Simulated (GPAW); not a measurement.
# Core-hole calculation of the Se K edge in Li2Se (Fm-3m), part 2 of 3

What does one-electron theory with a core hole give for the Se K edge of Li2Se (Fm-3m)?

GPAW 26.7.0; X-ray absorption from dipole matrix elements to empty bands, plane-wave PAW PBE.

So far. Step 2 (The field without a hole): The mesh shows a gap of 3.11 eV, so the hole is first treated in a charged cell, without the excited electron. Step 3 (Spectrum without a core hole, Se atom 1): Main maxima below 30 eV (height): 5.8 eV (1.67), 12.0 eV (1.28), 18.2 eV (0.88) and 22.8 eV (0.83). A K edge sees empty p states on the absorber.

### 5. Spectrum with FCH, Se atom 1

The holes are 6.0 Å apart. In GPAW the data set carries the hole's charge, so charge=0 means a charged cell and charge=-1 a neutral one. The excited electron is left out and a uniform background balances the charge. After the field has converged, empty bands are computed with the density fixed and the dipole matrix elements are summed.

File xas.py:

```python
import numpy as np
from ase import Atoms
from ase.parallel import parprint, paropen
from gpaw import GPAW, PW, FermiDirac, Mixer, MixerDif, setup_paths
from gpaw.test import gen
setup_paths.insert(0, '.')
gen('Se', name='fch1s', xcname='PBE', corehole=(1, 0, 1), write_xml=True)
from gpaw.mpi import world
world.barrier()

atoms = Atoms('Se4Li8',
    cell=[[0, -6.005, 0],
     [-6.005, 0, 0],
     [0, 0, -6.005]],
    scaled_positions=[[0, 0, 0],
     [0.5, 0, 0.5],
     [0, 0.5, 0.5],
     [0.5, 0.5, 0],
     [0.25, 0.25, 0.25],
     [0.75, 0.25, 0.75],
     [0.25, 0.75, 0.75],
     [0.75, 0.75, 0.25],
     [0.75, 0.75, 0.75],
     [0.25, 0.75, 0.25],
     [0.75, 0.25, 0.25],
     [0.25, 0.25, 0.75]],
    pbc=True)
atoms.calc = calc = GPAW(legacy_gpaw=True, mode=PW(500, force_complex_dtype=True), xc='PBE', setups={0: 'fch1s'},
    kpts={'size': (3, 3, 3), 'gamma': True}, occupations=FermiDirac(0.02),
    charge=0, mixer=Mixer(0.1, 5, 50), maxiter=150,
    convergence={'density': 0.0001, 'eigenstates': 1e-6}, txt='scf.txt')
energy = atoms.get_potential_energy() + calc.get_reference_energy()
ef = calc.get_fermi_level()
out = dict(energy=energy, fermi=ef, forces=atoms.get_forces().tolist())
parprint(f'all-electron energy {energy:.4f} eV, Fermi level {ef:.4f} eV')
ev = np.array([[calc.get_eigenvalues(k, s) for k in range(len(calc.get_ibz_k_points()))] for s in range(calc.get_number_of_spins())])
out['homo'], out['lumo'], out['counts'] = ev[ev < ef].max(), ev[ev > ef].min(), sorted(set((ev < ef).sum((0, 2)).tolist()))
out['filled'] = (ev[:, 0] < ef).sum(1).tolist()

from ase.units import Ha
from gpaw.xas import dipole_matrix_elements
nb = int(calc.get_number_of_electrons() / 2) + 132
top, nb = nb, nb + 8 + nb // 12
nscf = calc.fixed_density(kpts={'size': (3, 3, 3), 'gamma': True}, nbands=nb,
    convergence={'bands': top, 'eigenstates': 5e-3}, maxiter=60, txt='nscf.txt')
cell = atoms.cell.array
ops = [cell.T @ U.T @ np.linalg.inv(cell.T) for U in nscf.wfs.kd.symmetry.op_scc]
filled = [16]  # bands filled in the ground state, by spin
E = np.arange(-6, 34, 0.1)
fwhm = np.interp(E, [4, 25], [2.33, 3.5])
Y, X, zero, highest = 0, 0, 1e9, 1e9
for spin in range(nscf.get_number_of_spins()):
    wfs = nscf.wfs
    mine = wfs.bd.get_slice()  # this rank's bands
    A = dipole_matrix_elements(wfs.setups[0])
    eps = np.zeros((wfs.kd.nibzkpts, nb))
    d = np.zeros((3, A.shape[1], wfs.kd.nibzkpts, nb), complex)
    for kpt in wfs.kpt_u:
        if kpt.s == spin and 0 in kpt.P_ani:
            eps[kpt.k, mine] = kpt.eps_n * Ha
            d[:, :, kpt.k, mine] = (kpt.weight * wfs.nspins / 2) ** 0.5 * np.inner(A, kpt.P_ani[0])
    world.sum(eps)
    world.sum(d)
    T = np.einsum('amkn,bmkn->abkn', d, d.conj()).real
    T = sum(np.einsum('ai,ijkn,bj->abkn', R, T, R) for R in ops) / len(ops)
    empty = np.ones_like(eps, bool) & (np.arange(nb) >= filled[spin])
    zero, highest = min(zero, eps[empty].min()), min(highest, eps[:, top - 1].min())
    lines = [(eps, T, empty)] if spin == 0 else lines + [(eps, T, empty)]
for eps, T, empty in lines:
    f = np.einsum('aakn->akn', T).reshape(3, -1)
    x = eps.ravel() - zero
    w = np.interp(x, E, fwhm) / 2.35482
    g = np.exp(-0.5 * ((E[:, None] - x) / w) ** 2) / (w * (2 * np.pi) ** 0.5)
    Y = Y + (f * empty.ravel()) @ g.T
    X = X + (f * ~empty.ravel()) @ g.T
out.update(E=E.round(2).tolist(), xas=Y.tolist(), xes=X.tolist(), zero=zero, valid=highest - zero, nk=len(eps), nb=nb)
for i in range(0, len(E), 10):
    parprint(f'{E[i]:7.2f}', *(f'{v:10.3e}' for v in Y[:, i]))
import json
with paropen('out.json', 'w') as f:
    json.dump(out, f)
```

Started as:

```bash
> OMP_NUM_THREADS=1 mpirun -n 4 gpaw python xas.py
```

Numbers of over 12 decimals in the logs are rounded to 6 here.

The program printed:

```text
Input parameters:
  convergence: {density: 0.0001,
                eigenstates: 1e-06}
  kpts: {gamma: True,
         size: (3, 3, 3)}
  maxiter: 150
  mixer: {backend: pulay,
          beta: 0.1,
          method: separate,
          nmaxold: 5,
          weight: 50}
  mode: {ecut: 500.0,
         force_complex_dtype: True,
         name: pw}
  occupations: {fixmagmom: False,
                name: fermi-dirac,
                width: 0.02}
  setups: {0: fch1s}
  xc: PBE

Initialize ...

[... PAW data sets ...]

Reference energy: -253333.124174  # eV

Spin-paired calculation

[... convergence settings ...]
Symmetries present (total): 48
  [... symmetry matrices ...]

27 k-points: 3 x 3 x 3 Monkhorst-Pack grid
4 k-points in the irreducible part of the Brillouin zone
       k-points in crystal coordinates                weights
   0:     0.00000000    0.00000000    0.00000000          1/27
   1:     0.33333333    0.00000000    0.00000000          6/27
   2:     0.33333333    0.33333333    0.00000000         12/27
   3:     0.33333333    0.33333333    0.33333333          8/27

Wave functions: Plane wave expansion
  Cutoff energy: 500.000 eV
  Number of coefficients (min, max): 5449, 5522
  Pulay-stress correction: 0.000000 eV/Ang^3 (de/decut=0.000000)
  Using FFTW library
  Wavefunction extrapolation:
    Improved wavefunction reuse through dual PAW basis

Occupation numbers: Fermi-Dirac:
  width: 0.0200  # eV

Eigensolver
   Davidson(niter=2)

Densities:
  Coarse grid: 32*32*32 grid
  Fine grid: 64*64*64 grid
  Total Charge: 1.000000

Density mixing:
  Method: separate
  Backend: pulay
  Linear mixing parameter: 0.1
  old densities: 5
  Width of damping distribution: 1.1
  Damping of long wavelength oscillations: 50

[... Hamiltonian set-up ...]
Number of atoms: 12
Number of atomic orbitals: 48
Number of bands in calculation: 24
Number of valence electrons: 32
Bands to converge: occupied

... initialized

Initializing position-dependent things.

Density initialized from atomic densities
Creating initial wave functions:
  24 bands from LCAO basis set

                     Se
            Se
         Li     Li
             Se
       Li      Li
                   Se
         Li     Li
       Li      Li

Atomic positions and initial magnetic moments

Positions:
   0 Se     0.000000    0.000000    0.000000    ( 0.0000,  0.0000,  0.0000)
   1 Se     0.000000   -3.002500   -3.002500    ( 0.0000,  0.0000,  0.0000)
   2 Se    -3.002500    0.000000   -3.002500    ( 0.0000,  0.0000,  0.0000)
   3 Se    -3.002500   -3.002500    0.000000    ( 0.0000,  0.0000,  0.0000)
   4 Li    -1.501250   -1.501250   -1.501250    ( 0.0000,  0.0000,  0.0000)
   5 Li    -1.501250   -4.503750   -4.503750    ( 0.0000,  0.0000,  0.0000)
   6 Li    -4.503750   -1.501250   -4.503750    ( 0.0000,  0.0000,  0.0000)
   7 Li    -4.503750   -4.503750   -1.501250    ( 0.0000,  0.0000,  0.0000)
   8 Li    -4.503750   -4.503750   -4.503750    ( 0.0000,  0.0000,  0.0000)
   9 Li    -4.503750   -1.501250   -1.501250    ( 0.0000,  0.0000,  0.0000)
  10 Li    -1.501250   -4.503750   -1.501250    ( 0.0000,  0.0000,  0.0000)
  11 Li    -1.501250   -1.501250   -4.503750    ( 0.0000,  0.0000,  0.0000)

Unit cell:
           periodic     x           y           z      points  spacing
  1. axis:    yes    0.000000   -6.005000    0.000000    32     0.1877
  2. axis:    yes   -6.005000    0.000000    0.000000    32     0.1877
  3. axis:    yes    0.000000    0.000000   -6.005000    32     0.1877

  Lengths:   6.005000   6.005000   6.005000
  Angles:   90.000000  90.000000  90.000000

Effective grid spacing dv^(1/3) = 0.1877

iter:   1   -58.866299
iter:   2   -58.575871   -2.06  -0.97
iter:   3   -58.117483   -1.65  -1.02
iter:   4   -58.107519   -2.96  -1.27
iter:   5   -58.135724   -2.71  -1.35
iter:   6   -58.131784   -3.50  -2.15
iter:   7   -58.133645c  -4.10  -2.37
iter:   8   -58.131639c  -3.94  -2.22
iter:   9   -58.131675c  -5.25  -2.97
iter:  10   -58.131759c  -5.02  -3.01
iter:  11   -58.131716c  -5.69  -2.91
iter:  12   -58.131697c  -5.87  -3.33
iter:  13   -58.131697c  -6.96c -3.77
iter:  14   -58.131696c  -7.07c -3.82
iter:  15   -58.131695c  -7.71c -4.07c

Converged after 15 iterations.

Dipole moment: (-0.000000, -0.000000, -0.000000) |e|*Ang

Energy contributions relative to reference atoms: (reference = -253333.124174)

Kinetic:        +52.676010
Potential:      -65.892131
External:        +0.000000
XC:             -44.711710
Entropy (-ST):   -0.000000
Local:           -0.203864
SIC:             +0.000000
--------------------------
Free energy:    -58.131695
Extrapolated:   -58.131695

Showing only first 2 kpts
 Kpt  Band  Eigenvalues  Occupancy
  0    14      1.75962    2.00000
  0    15      1.75962    2.00000
  0    16      4.53206    0.00000
  0    17      4.75041    0.00000

  1    14      1.43119    2.00000
  1    15      1.43119    2.00000
  1    16      5.36987    0.00000
[...]
Fermi level: 2.93250

Gap: 2.772 eV
Transition (v -> c):
  (s=0, k=0, n=15, [0.00, 0.00, 0.00]) -> (s=0, k=0, n=16, [0.00, 0.00, 0.00])
No difference between direct/indirect transitions

Forces in eV/Ang:
  0 Se    0.00000    0.00000    0.00000
  1 Se    0.00000    0.00000    0.00000
  2 Se    0.00000    0.00000    0.00000
  3 Se    0.00000    0.00000    0.00000
  4 Li   -0.33485   -0.33485   -0.33485
  5 Li   -0.33485    0.33485    0.33485
  6 Li    0.33485   -0.33485    0.33485
  7 Li    0.33485    0.33485   -0.33485
  8 Li    0.33485    0.33485    0.33485
  9 Li    0.33485   -0.33485   -0.33485
 10 Li   -0.33485    0.33485   -0.33485
 11 Li   -0.33485   -0.33485    0.33485
Scalar-relativistic atomic PBE calculation for Se (Selenium, Z=34)
Core hole in 1s state (1s occupation: 1.0)
600 radial gridpoints.
|------------------------------------------------|
|------------------------------------------------|
[... the atom generator's iteration count ...]

Energy contributions:
-------------------------
Kinetic:    +1995.332652
XC:           -77.338929
Potential:  -3880.415820
-------------------------
Total:      -1962.422097

state      eigenvalue         ekin         rmax
-----------------------------------------------
1s^1.0 :  -474.645999   596.265971        0.029
2s^2.0 :   -62.888667   119.745014        0.161
2p^6.0 :   -56.461753   117.818727        0.128
3s^2.0 :    -8.979962    28.652734        0.489
3p^6.0 :    -6.776424    26.375695        0.482
3d^10.0:    -2.889029    21.572423        0.430
4s^2.0 :    -1.099374     4.413458        1.422
4p^4.0 :    -0.643622     3.138376        1.627
-----------------------------------------------
(units: Bohr and Hartree)

Generating PAW setup
Kinetic energy of the core from tauc = 1996.400626
Cutoffs:
rc(s)=1.600
rc(p)=1.900
rc(d)=1.600
rc(vbar)=1.440
rc(comp)=1.600
rc(nct)=1.900

Kinetic energy of the core states: 1973.952231
Charge: 1.0
Core electrons: 27.0
Valence electrons: 6.0
Pseudo-core charge: 0.683671
Shape function alpha=3.906
Pseudo-electron charge 7.110734
state    eigenvalue         norm
--------------------------------
4s(2) :    -1.099374     1.141074
*s    :    -0.099374
4p(4) :    -0.643622     1.036229
*p    :     0.356378
*d    :     0.000000
--------------------------------

Diagonalizing with gridspacing h=0.050

state   all-electron     PAW
-------------------------------
4s:      -1.099374    -1.100023
4p:      -0.643622    -0.644201
*d:                   -0.133486
*f:                   -0.018142
-------------------------------
all-electron energy -253391.2559 eV, Fermi level 2.9325 eV
[...]
31.00  8.940e-08  8.940e-08  8.940e-08
  32.00  9.472e-08  9.472e-08  9.472e-08
  33.00  9.942e-08  9.942e-08  9.942e-08
```

The job ended after 13 s (4 MPI ranks of Intel Xeon 6975P-C (Granite Rapids), shared host; peak memory 0.33 GiB; 50 s of CPU time).

The Se K spectrum, Se atom 1, full core hole (charged cell) (energy from the lowest empty level; intensity scaled to a mean of 1 over the first 20 eV):

```csv
E (eV),intensity
-2.0,0.00
-0.5,0.05
1.0,0.32
2.5,0.85
4.0,1.60
5.5,1.87
7.0,1.36
8.5,0.89
10.0,0.93
11.5,1.22
13.0,0.92
14.5,0.77
16.0,0.82
17.5,0.80
19.0,0.77
20.5,0.87
22.0,0.89
23.5,0.74
25.0,0.64
26.5,0.81
28.0,1.00
29.5,1.00
31.0,1.02
```

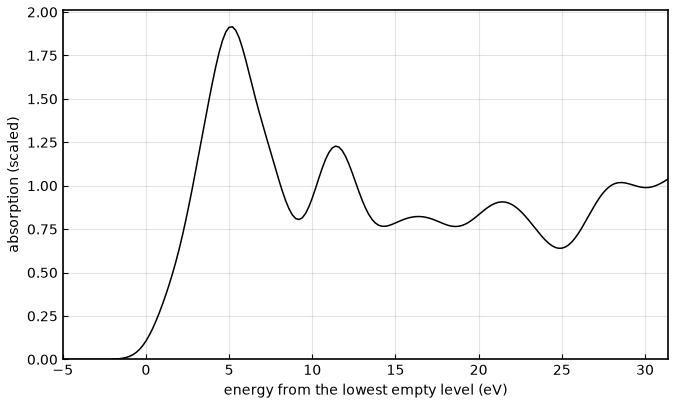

The Se K edge, Se atom 1, full core hole (charged cell): main maxima at 5.2, 11.4 and 21.4 eV.

Main maxima below 30 eV (height): 5.2 eV (1.92), 11.4 eV (1.23), 16.4 eV (0.82) and 21.4 eV (0.91). 

### 6. Reference energy of the supercell

The cell and mesh change for the next run, so it gets a reference energy of its own.

File scf.py:

```python
import numpy as np
from ase import Atoms
from ase.parallel import parprint, paropen
from gpaw import GPAW, PW, FermiDirac, Mixer, MixerDif, setup_paths
from gpaw.test import gen
setup_paths.insert(0, '.')
gen('Se', name='nch1s', xcname='PBE', corehole=(1, 0, 0), write_xml=True)
from gpaw.mpi import world
world.barrier()

atoms = Atoms('Se2Li4',
    cell=[[0, -3.0025, -3.0025],
     [0, -3.0025, 3.0025],
     [-6.005, 0, 0]],
    scaled_positions=[[0, 0, 0],
     [0.5, 0.5, 0.5],
     [0.5, 0, 0.25],
     [0, 0.5, 0.75],
     [0.5, 0, 0.75],
     [0, 0.5, 0.25]],
    pbc=True)
atoms.calc = calc = GPAW(legacy_gpaw=True, mode=PW(500, force_complex_dtype=True), xc='PBE', setups={0: 'nch1s'},
    kpts={'size': (4, 4, 3), 'gamma': True}, occupations=FermiDirac(0.02),
    charge=0, mixer=Mixer(0.1, 5, 50), maxiter=150,
    convergence={'density': 0.0001, 'eigenstates': 1e-6}, txt='scf.txt')
energy = atoms.get_potential_energy() + calc.get_reference_energy()
ef = calc.get_fermi_level()
out = dict(energy=energy, fermi=ef, forces=atoms.get_forces().tolist())
parprint(f'all-electron energy {energy:.4f} eV, Fermi level {ef:.4f} eV')
ev = np.array([[calc.get_eigenvalues(k, s) for k in range(len(calc.get_ibz_k_points()))] for s in range(calc.get_number_of_spins())])
out['homo'], out['lumo'], out['counts'] = ev[ev < ef].max(), ev[ev > ef].min(), sorted(set((ev < ef).sum((0, 2)).tolist()))
out['filled'] = (ev[:, 0] < ef).sum(1).tolist()
import json
with paropen('out.json', 'w') as f:
    json.dump(out, f)
```

Started as:

```bash
> OMP_NUM_THREADS=1 mpirun -n 4 gpaw python scf.py
```

The program printed:

```text
Input parameters:
  convergence: {density: 0.0001,
                eigenstates: 1e-06}
  kpts: {gamma: True,
         size: (4, 4, 3)}
  maxiter: 150
  mixer: {backend: pulay,
          beta: 0.1,
          method: separate,
          nmaxold: 5,
          weight: 50}
  mode: {ecut: 500.0,
         force_complex_dtype: True,
         name: pw}
  occupations: {fixmagmom: False,
                name: fermi-dirac,
[...]
4s(2) :    -0.634914     1.091049
*s    :     0.365086
4p(4) :    -0.239319     1.027021
*p    :     0.760681
*d    :     0.000000
--------------------------------

Diagonalizing with gridspacing h=0.050

state   all-electron     PAW
-------------------------------
4s:      -0.634914    -0.635422
4p:      -0.239319    -0.239692
*d:                    0.039336
*f:                    0.072876
-------------------------------
all-electron energy -133040.3746 eV, Fermi level 2.8454 eV
[key lines of the parts left out:]
Converged after 12 iterations.
Dipole moment: (-0.000000, -0.000000, -0.000000) |e|*Ang
Free energy:    -22.158244
Fermi level: 2.84537
```

The job ended after 4.3 s (4 MPI ranks; peak memory 0.2 GiB; 17 s of CPU time).

### 7. Spectrum with FCH, Se atom 1

A smaller cell brings the holes closer; here they are 4.2 Å apart.

Changed against the first core-hole run: supercell atoms from 12 to 6; the field's mesh follows (3×3×3 to 4×4×3).

Changes to xas.py since step 5:

```diff
@@ -10,21 +10,15 @@
 
-atoms = Atoms('Se4Li8',
-    cell=[[0, -6.005, 0],
-     [-6.005, 0, 0],
-     [0, 0, -6.005]],
+atoms = Atoms('Se2Li4',
+    cell=[[0, -3.0025, -3.0025],
+     [0, -3.0025, 3.0025],
+     [-6.005, 0, 0]],
     scaled_positions=[[0, 0, 0],
-     [0.5, 0, 0.5],
-     [0, 0.5, 0.5],
-     [0.5, 0.5, 0],
-     [0.25, 0.25, 0.25],
-     [0.75, 0.25, 0.75],
-     [0.25, 0.75, 0.75],
-     [0.75, 0.75, 0.25],
-     [0.75, 0.75, 0.75],
-     [0.25, 0.75, 0.25],
-     [0.75, 0.25, 0.25],
-     [0.25, 0.25, 0.75]],
+     [0.5, 0.5, 0.5],
+     [0.5, 0, 0.25],
+     [0, 0.5, 0.75],
+     [0.5, 0, 0.75],
+     [0, 0.5, 0.25]],
     pbc=True)
 atoms.calc = calc = GPAW(legacy_gpaw=True, mode=PW(500, force_complex_dtype=True), xc='PBE', setups={0: 'fch1s'},
-    kpts={'size': (3, 3, 3), 'gamma': True}, occupations=FermiDirac(0.02),
+    kpts={'size': (4, 4, 3), 'gamma': True}, occupations=FermiDirac(0.02),
     charge=0, mixer=Mixer(0.1, 5, 50), maxiter=150,
@@ -41,5 +35,5 @@
 from gpaw.xas import dipole_matrix_elements
-nb = int(calc.get_number_of_electrons() / 2) + 132
+nb = int(calc.get_number_of_electrons() / 2) + 68
 top, nb = nb, nb + 8 + nb // 12
-nscf = calc.fixed_density(kpts={'size': (3, 3, 3), 'gamma': True}, nbands=nb,
+nscf = calc.fixed_density(kpts={'size': (5, 5, 3), 'gamma': True}, nbands=nb,
     convergence={'bands': top, 'eigenstates': 5e-3}, maxiter=60, txt='nscf.txt')
@@ -47,3 +41,3 @@
 ops = [cell.T @ U.T @ np.linalg.inv(cell.T) for U in nscf.wfs.kd.symmetry.op_scc]
-filled = [16]  # bands filled in the ground state, by spin
+filled = [8]  # bands filled in the ground state, by spin
 E = np.arange(-6, 34, 0.1)
```

Started as:

```bash
> OMP_NUM_THREADS=1 mpirun -n 4 gpaw python xas.py
```

The program printed:

```text
Input parameters:
  convergence: {density: 0.0001,
                eigenstates: 1e-06}
  kpts: {gamma: True,
         size: (4, 4, 3)}
  maxiter: 150
  mixer: {backend: pulay,
          beta: 0.1,
          method: separate,
          nmaxold: 5,
          weight: 50}
  mode: {ecut: 500.0,
         force_complex_dtype: True,
         name: pw}
  occupations: {fixmagmom: False,
                name: fermi-dirac,
[...]
*p    :     0.356378
*d    :     0.000000
--------------------------------

Diagonalizing with gridspacing h=0.050

state   all-electron     PAW
-------------------------------
4s:      -1.099374    -1.100023
4p:      -0.643622    -0.644201
*d:                   -0.133486
*f:                   -0.018142
-------------------------------
all-electron energy -120351.0529 eV, Fermi level 3.2940 eV
[...]
32.00  9.947e-08  9.615e-08  9.615e-08
  33.00  1.004e-07  9.137e-08  9.137e-08
[key lines of the parts left out:]
Converged after 16 iterations.
Dipole moment: (-0.000000, -0.000000, 0.000000) |e|*Ang
Free energy:    -36.144282
Fermi level: 3.29402
```

The job ended after 8.6 s (4 MPI ranks; peak memory 0.24 GiB).

These settings depart from the first run's and aren't meant as converged.

Against the first run the r.m.s. difference is 7 %. The highest intensity below 24 eV goes from 5.2 eV (1.92) to 5.6 eV (1.88).

```csv
E (eV),first run,this run
-2.0,0.00,0.00
-0.5,0.05,0.04
1.0,0.32,0.29
2.5,0.85,0.76
4.0,1.60,1.42
5.5,1.87,1.88
7.0,1.36,1.41
8.5,0.89,0.91
10.0,0.93,1.05
11.5,1.22,1.20
13.0,0.92,0.98
14.5,0.77,0.85
16.0,0.82,0.81
17.5,0.80,0.76
19.0,0.77,0.79
20.5,0.87,0.87
22.0,0.89,0.85
23.5,0.74,0.78
25.0,0.64,0.68
26.5,0.81,0.75
28.0,1.00,0.91
29.5,1.00,1.02
31.0,1.02,1.10
```

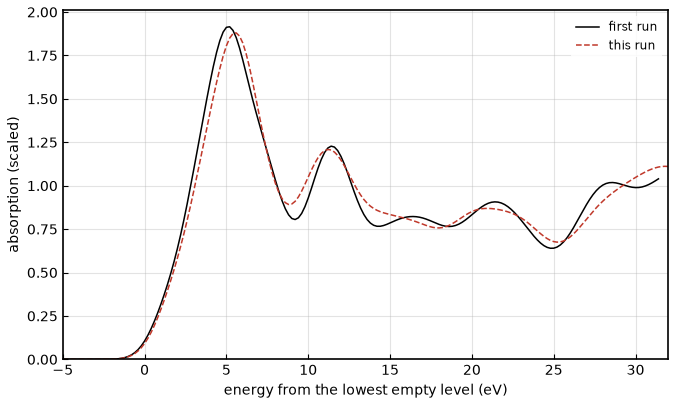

This run beside the first core-hole run.

[end of part 2 of 3]

[Banner, clock and machine lines of the logs are left out without a mark of their own.]

[Logs are printed without paths, hosts, clocks, repeated set-up lines and the standing remarks that a program may print on its own settings, such as how far it seeks lower states.]

[Hosts, paths, dates, database ids (printed as entryN), source tags and the programs' standing remarks are cut or masked in the printed files.]

[Lists of maxima count a maximum above −3 eV only where it reaches 4 % of the highest in the window and stands out from its surroundings by 2 % of it (1.5 % where it reaches 55 %); shoulders and weaker maxima are passed over, and of the rest the first, up to two pre-edge ones and the few strongest are named.]
